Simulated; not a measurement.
## Geometry relaxation of W18S35 (part 3 of 3)

W18S35 (defect cell, 53 atoms in the cell); DFT PBE-D3(BJ), scalar-relativistic, plane waves, PAW, PAW set soft_1, no spin polarisation; cutoff 420 eV, 2×2×1 k-mesh, Gaussian smearing of 0.05 eV. The structure derives from a Materials Project entry. It belongs to a series of runs on one base structure; here: end point B relaxed.

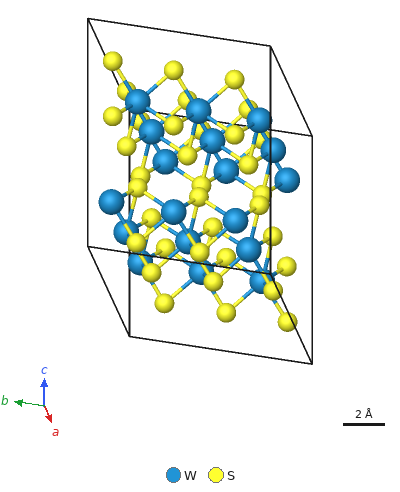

Fig. 1: The geometry at step 4 of the log (ball-and-stick view of the cell of the calculation, seen at an oblique angle).

### Trajectory as extended XYZ, continued
```
53
Lattice="9.5527 0.0000 0.0000 -4.7763 8.2729 0.0000 0.0000 0.0000 12.9783" Properties=species:S:1:pos:R:3:forces:R:3 step=2 energy=-218580.74344 accepted=F
W     0.1328    1.7617    3.2882   -1.1093   0.6405   0.2071
W     1.5921    0.9192    9.7173    0.0000   0.0000   0.0020
S    -0.0004    1.8386    8.1437   -0.0071   0.0041   0.1318
S     1.5921    0.9192    4.9675    0.0000   0.0000   0.0568
S     0.0029    1.8368   11.2962   -0.0057   0.0033  -0.1279
W    -1.5750    4.6059    3.2142   -0.4279  -0.2470   0.2768
W     0.0005    3.6760    9.7212    0.0052   0.0080  -0.0028
S    -1.5918    4.5962    8.1463   -0.0021  -0.0012   0.1100
S     0.0449    3.5670    1.6887    0.1046   0.3766  -0.0449
S    -1.5914    4.5964   11.2961   -0.0003  -0.0002  -0.1008
S    -0.0239    3.6152    4.8209    0.1156   0.2942  -0.1614
W    -3.1842    7.5070    3.2882    0.0000  -1.2809   0.2071
W    -1.5925    6.4352    9.7212    0.0095   0.0005  -0.0028
S    -3.1842    7.3532    8.1437    0.0000  -0.0082   0.1318
S    -1.6648    6.5283    1.6887    0.3784  -0.0977  -0.0449
S    -3.1842    7.3569   11.2962    0.0000  -0.0065  -0.1279
S    -1.6574    6.4445    4.8209    0.3126  -0.0469  -0.1614
W     3.0514    1.7617    3.2882    1.1093   0.6405   0.2071
W     4.7754    0.9192    9.7212    0.0043  -0.0085  -0.0028
S     3.1846    1.8386    8.1437    0.0071   0.0041   0.1318
S     4.6587    0.9352    1.6887    0.2738  -0.2789  -0.0449
S     3.1814    1.8368   11.2962    0.0057   0.0033  -0.1279
S     4.7349    0.9707    4.8209    0.1969  -0.2472  -0.1614
W     1.5921    4.5242    3.2619    0.0000   0.5195   0.0100
W     3.1838    3.6760    9.7212   -0.0052   0.0080  -0.0028
S     1.5921    4.5972    8.1464    0.0000  -0.0016   0.1028
S     3.1393    3.5670    1.6887   -0.1046   0.3766  -0.0449
S     1.5921    4.5951   11.2969    0.0000   0.0016  -0.1010
S     3.2081    3.6152    4.8209   -0.1156   0.2942  -0.1614
W    -0.0622    7.3896    3.2619    0.4499  -0.2598   0.0100
W     1.5921    6.4344    9.7233    0.0000   0.0000  -0.0156
S     0.0010    7.3531    8.1464   -0.0014   0.0008   0.1028
S     1.5921    6.4344    1.7500    0.0000   0.0000  -0.3680
S    -0.0008    7.3541   11.2969    0.0014  -0.0008  -0.1010
S     1.5921    6.4344    4.7699    0.0000   0.0000   0.3559
W     6.3684    1.8187    3.2142    0.0000   0.4940   0.2768
W     7.9615    0.9192    9.7212   -0.0043  -0.0085  -0.0028
S     6.3684    1.8381    8.1463    0.0000   0.0024   0.1100
S     8.0782    0.9352    1.6887   -0.2738  -0.2789  -0.0449
S     6.3684    1.8376   11.2961    0.0000   0.0004  -0.1008
S     8.0020    0.9707    4.8209   -0.1969  -0.2472  -0.1614
W     4.7593    4.6059    3.2142    0.4279  -0.2470   0.2768
W     6.3684    3.6768    9.7216    0.0000   0.0000  -0.0002
S     4.7760    4.5962    8.1463    0.0021  -0.0012   0.1100
S     6.3684    3.6768    1.6566    0.0000   0.0000   0.0093
S     4.7757    4.5964   11.2961    0.0003  -0.0002  -0.1008
S     6.3684    3.6768    4.7683    0.0000   0.0000  -0.3114
W     3.2464    7.3896    3.2619   -0.4499  -0.2598   0.0100
W     4.7768    6.4352    9.7212   -0.0095   0.0005  -0.0028
S     3.1832    7.3531    8.1464    0.0014   0.0008   0.1028
S     4.8490    6.5283    1.6887   -0.3784  -0.0977  -0.0449
S     3.1851    7.3541   11.2969   -0.0014  -0.0008  -0.1010
S     4.8416    6.4445    4.8209   -0.3126  -0.0469  -0.1614
53
Lattice="9.5527 0.0000 0.0000 -4.7763 8.2729 0.0000 0.0000 0.0000 12.9783" Properties=species:S:1:pos:R:3:forces:R:3 step=3 energy=-218581.07726
W     0.0567    1.8057    3.2781   -0.0126   0.0073   0.1167
W     1.5921    0.9192    9.7211    0.0000   0.0000  -0.0050
S    -0.0005    1.8387    8.1534    0.0009  -0.0005  -0.0045
S     1.5921    0.9192    4.8857    0.0000   0.0000  -0.0883
S     0.0016    1.8375   11.2923    0.0015  -0.0009   0.0032
W    -1.5890    4.5978    3.2311   -0.1078  -0.0623   0.0360
W     0.0004    3.6769    9.7236   -0.0010   0.0002  -0.0004
S    -1.5920    4.5961    8.1544   -0.0009  -0.0005  -0.0030
S     0.0301    3.6258    1.6882    0.0677  -0.0136  -0.0209
S    -1.5916    4.5963   11.2932    0.0005   0.0003   0.0066
S    -0.0133    3.6561    4.8193   -0.0051  -0.0126  -0.0073
W    -3.1842    7.4191    3.2781    0.0000  -0.0145   0.1167
W    -1.5918    6.4348    9.7236   -0.0003  -0.0010  -0.0004
S    -3.1842    7.3530    8.1534    0.0000   0.0010  -0.0045
S    -1.6212    6.4860    1.6882    0.0220   0.0654  -0.0209
S    -3.1842    7.3555   11.2923    0.0000   0.0017   0.0032
S    -1.6167    6.4333    4.8193   -0.0135   0.0019  -0.0073
W     3.1276    1.8057    3.2781    0.0126   0.0073   0.1167
W     4.7762    0.9188    9.7236    0.0007   0.0007  -0.0004
S     3.1848    1.8387    8.1534   -0.0009  -0.0005  -0.0045
S     4.7171    0.9186    1.6882   -0.0456  -0.0518  -0.0209
S     3.1827    1.8375   11.2923   -0.0015  -0.0009   0.0032
S     4.7650    0.9411    4.8193   -0.0084   0.0108  -0.0073
W     1.5921    4.5714    3.2570    0.0000  -0.0104  -0.0379
W     3.1838    3.6769    9.7236    0.0010   0.0002  -0.0004
S     1.5921    4.5969    8.1540    0.0000  -0.0013  -0.0037
S     3.1541    3.6258    1.6882   -0.0677  -0.0136  -0.0209
S     1.5921    4.5959   11.2936    0.0000  -0.0016   0.0033
S     3.1976    3.6561    4.8193    0.0051  -0.0126  -0.0073
W    -0.0213    7.3660    3.2570   -0.0090   0.0052  -0.0379
W     1.5921    6.4344    9.7247    0.0000   0.0000  -0.0015
S     0.0008    7.3532    8.1540   -0.0011   0.0007  -0.0037
S     1.5921    6.4344    1.7013    0.0000   0.0000  -0.0386
S    -0.0001    7.3537   11.2936   -0.0014   0.0008   0.0033
S     1.5921    6.4344    4.8097    0.0000   0.0000   0.0451
W     6.3684    1.8349    3.2311    0.0000   0.1245   0.0360
W     7.9607    0.9188    9.7236   -0.0007   0.0007  -0.0004
S     6.3684    1.8383    8.1544    0.0000   0.0010  -0.0030
S     8.0198    0.9186    1.6882    0.0456  -0.0518  -0.0209
S     6.3684    1.8378   11.2932    0.0000  -0.0006   0.0066
S     7.9718    0.9411    4.8193    0.0084   0.0108  -0.0073
W     4.7733    4.5978    3.2311    0.1078  -0.0623   0.0360
W     6.3684    3.6768    9.7242    0.0000   0.0000   0.0023
S     4.7762    4.5961    8.1544    0.0009  -0.0005  -0.0030
S     6.3684    3.6768    1.6634    0.0000   0.0000  -0.0307
S     4.7758    4.5963   11.2932   -0.0005   0.0003   0.0066
S     6.3684    3.6768    4.7906    0.0000   0.0000  -0.0616
W     3.2055    7.3660    3.2570    0.0090   0.0052  -0.0379
W     4.7761    6.4348    9.7236    0.0003  -0.0010  -0.0004
S     3.1835    7.3532    8.1540    0.0011   0.0007  -0.0037
S     4.8055    6.4860    1.6882   -0.0220   0.0654  -0.0209
S     3.1844    7.3537   11.2936    0.0014   0.0008   0.0033
S     4.8010    6.4333    4.8193    0.0135   0.0019  -0.0073
53
Lattice="9.5527 0.0000 0.0000 -4.7763 8.2729 0.0000 0.0000 0.0000 12.9783" Properties=species:S:1:pos:R:3:forces:R:3 step=4 energy=-218581.08076
W     0.0574    1.8053    3.2842   -0.0176   0.0102   0.0338
W     1.5921    0.9192    9.7200    0.0000   0.0000  -0.0012
S    -0.0006    1.8388    8.1522   -0.0001   0.0001   0.0039
S     1.5921    0.9192    4.8890    0.0000   0.0000  -0.0188
S     0.0018    1.8374   11.2920    0.0000   0.0000  -0.0055
W    -1.5927    4.5957    3.2284   -0.0302  -0.0174   0.0121
W     0.0003    3.6768    9.7230    0.0003   0.0002  -0.0002
S    -1.5922    4.5960    8.1535   -0.0004  -0.0002   0.0056
S     0.0345    3.6221    1.6890    0.0202  -0.0019  -0.0002
S    -1.5915    4.5964   11.2934    0.0006   0.0004  -0.0032
S    -0.0160    3.6574    4.8199    0.0026  -0.0008  -0.0053
W    -3.1842    7.4199    3.2842    0.0000  -0.0204   0.0338
W    -1.5919    6.4347    9.7230    0.0003   0.0002  -0.0002
S    -3.1842    7.3529    8.1522    0.0000  -0.0001   0.0039
S    -1.6223    6.4917    1.6890    0.0085   0.0185  -0.0002
S    -3.1842    7.3557   11.2920    0.0000   0.0000  -0.0055
S    -1.6169    6.4302    4.8199    0.0006   0.0026  -0.0053
W     3.1269    1.8053    3.2842    0.0176   0.0102   0.0338
W     4.7762    0.9189    9.7230    0.0000  -0.0004  -0.0002
S     3.1849    1.8388    8.1522    0.0001   0.0001   0.0039
S     4.7117    0.9167    1.6890   -0.0118  -0.0166  -0.0002
S     3.1824    1.8374   11.2920    0.0000   0.0000  -0.0055
S     4.7676    0.9428    4.8199   -0.0020  -0.0019  -0.0053
W     1.5921    4.5714    3.2578    0.0000   0.0083  -0.0152
W     3.1839    3.6768    9.7230   -0.0003   0.0002  -0.0002
S     1.5921    4.5968    8.1531    0.0000  -0.0002   0.0044
S     3.1497    3.6221    1.6890   -0.0202  -0.0019  -0.0002
S     1.5921    4.5957   11.2933    0.0000  -0.0002  -0.0046
S     3.2003    3.6574    4.8199   -0.0026  -0.0008  -0.0053
W    -0.0213    7.3659    3.2578    0.0072  -0.0042  -0.0152
W     1.5921    6.4344    9.7240    0.0000   0.0000  -0.0014
S     0.0006    7.3533    8.1531   -0.0002   0.0001   0.0044
S     1.5921    6.4344    1.6999    0.0000   0.0000   0.0016
S    -0.0003    7.3538   11.2933   -0.0002   0.0001  -0.0046
S     1.5921    6.4344    4.8129    0.0000   0.0000   0.0063
W     6.3684    1.8391    3.2284    0.0000   0.0349   0.0121
W     7.9607    0.9189    9.7230    0.0000  -0.0004  -0.0002
S     6.3684    1.8385    8.1535    0.0000   0.0004   0.0056
S     8.0252    0.9167    1.6890    0.0118  -0.0166  -0.0002
S     6.3684    1.8377   11.2934    0.0000  -0.0007  -0.0032
S     7.9693    0.9428    4.8199    0.0020  -0.0019  -0.0053
W     4.7769    4.5957    3.2284    0.0302  -0.0174   0.0121
W     6.3684    3.6768    9.7240    0.0000   0.0000   0.0015
S     4.7764    4.5960    8.1535    0.0004  -0.0002   0.0056
S     6.3684    3.6768    1.6557    0.0000   0.0000  -0.0054
S     4.7757    4.5964   11.2934   -0.0006   0.0004  -0.0032
S     6.3684    3.6768    4.7885    0.0000   0.0000  -0.0423
W     3.2055    7.3659    3.2578   -0.0072  -0.0042  -0.0152
W     4.7762    6.4347    9.7230   -0.0003   0.0002  -0.0002
S     3.1836    7.3533    8.1531    0.0002   0.0001   0.0044
S     4.8065    6.4917    1.6890   -0.0085   0.0185  -0.0002
S     3.1845    7.3538   11.2933    0.0002   0.0001  -0.0046
S     4.8011    6.4302    4.8199   -0.0006   0.0026  -0.0053
53
Lattice="9.5527 0.0000 0.0000 -4.7763 8.2729 0.0000 0.0000 0.0000 12.9783" Properties=species:S:1:pos:R:3:forces:R:3 step=5 energy=-218581.08118
W     0.0561    1.8060    3.2874    0.0054  -0.0031  -0.0018
W     1.5921    0.9192    9.7195    0.0000   0.0000   0.0003
S    -0.0007    1.8388    8.1521   -0.0003   0.0002  -0.0003
S     1.5921    0.9192    4.8900    0.0000   0.0000   0.0002
S     0.0019    1.8373   11.2914    0.0004  -0.0002   0.0001
W    -1.5935    4.5952    3.2268   -0.0012  -0.0007   0.0017
W     0.0003    3.6768    9.7229   -0.0001   0.0000  -0.0002
S    -1.5924    4.5959    8.1539   -0.0001  -0.0001   0.0001
S     0.0364    3.6208    1.6895   -0.0003   0.0002   0.0011
S    -1.5912    4.5965   11.2933    0.0001   0.0000   0.0002
S    -0.0168    3.6591    4.8202   -0.0003   0.0001   0.0005
W    -3.1842    7.4184    3.2874    0.0000   0.0062  -0.0018
W    -1.5919    6.4347    9.7229    0.0000  -0.0001  -0.0002
S    -3.1842    7.3528    8.1521    0.0000  -0.0004  -0.0003
S    -1.6224    6.4940    1.6895    0.0001  -0.0004   0.0011
S    -3.1842    7.3558   11.2914    0.0000   0.0005   0.0001
S    -1.6158    6.4288    4.8202   -0.0001  -0.0003   0.0005
W     3.1282    1.8060    3.2874   -0.0054  -0.0031  -0.0018
W     4.7762    0.9189    9.7229    0.0001   0.0001  -0.0002
S     3.1849    1.8388    8.1521    0.0003   0.0002  -0.0003
S     4.7096    0.9157    1.6895    0.0004   0.0002   0.0011
S     3.1823    1.8373   11.2914   -0.0004  -0.0002   0.0001
S     4.7694    0.9426    4.8202    0.0002   0.0002   0.0005
W     1.5921    4.5722    3.2578    0.0000  -0.0008  -0.0022
W     3.1839    3.6768    9.7229    0.0001   0.0000  -0.0002
S     1.5921    4.5967    8.1530    0.0000   0.0002  -0.0001
S     3.1478    3.6208    1.6895    0.0003   0.0002   0.0011
S     1.5921    4.5958   11.2929    0.0000   0.0000  -0.0001
S     3.2010    3.6591    4.8202    0.0003   0.0001   0.0005
W    -0.0206    7.3656    3.2578   -0.0007   0.0004  -0.0022
W     1.5921    6.4344    9.7236    0.0000   0.0000   0.0001
S     0.0006    7.3533    8.1530    0.0001  -0.0001  -0.0001
S     1.5921    6.4344    1.6995    0.0000   0.0000   0.0023
S    -0.0002    7.3538   11.2929    0.0000   0.0000  -0.0001
S     1.5921    6.4344    4.8138    0.0000   0.0000  -0.0004
W     6.3684    1.8400    3.2268    0.0000   0.0014   0.0017
W     7.9607    0.9189    9.7229   -0.0001   0.0001  -0.0002
S     6.3684    1.8388    8.1539    0.0000   0.0001   0.0001
S     8.0273    0.9157    1.6895   -0.0004   0.0002   0.0011
S     6.3684    1.8374   11.2933    0.0000  -0.0001   0.0002
S     7.9675    0.9426    4.8202   -0.0002   0.0002   0.0005
W     4.7777    4.5952    3.2268    0.0012  -0.0007   0.0017
W     6.3684    3.6768    9.7244    0.0000   0.0000  -0.0001
S     4.7766    4.5959    8.1539    0.0001  -0.0001   0.0001
S     6.3684    3.6768    1.6526    0.0000   0.0000  -0.0010
S     4.7755    4.5965   11.2933   -0.0001   0.0000   0.0002
S     6.3684    3.6768    4.7847    0.0000   0.0000  -0.0033
W     3.2049    7.3656    3.2578    0.0007   0.0004  -0.0022
W     4.7761    6.4347    9.7229    0.0000  -0.0001  -0.0002
S     3.1837    7.3533    8.1530   -0.0001  -0.0001  -0.0001
S     4.8067    6.4940    1.6895   -0.0001  -0.0004   0.0011
S     3.1844    7.3538   11.2929    0.0000   0.0000  -0.0001
S     4.8001    6.4288    4.8202    0.0001  -0.0003   0.0005
```

### Summary

| quantity | value |
| --- | --- |
| outcome | converged |
| electrons treated | 462 |
| free energy | −218581.0812 eV |
| Fermi energy | 10.635 eV |
| final volume | 1025.65 Å³ |
| largest force (length of the vector) at the end | 0.006 eV/Å |
| wall time | 56 s (CPU time 7 min) |
| peak memory | 2.7 GiB |

Spin–orbit coupling is left out, which matters for W. The k-point mesh may be coarse for a cell of this size, so the results may not be converged.

Hardware: 8 threads of Arm Neoverse N1. The host was shared, and the program was a development build.
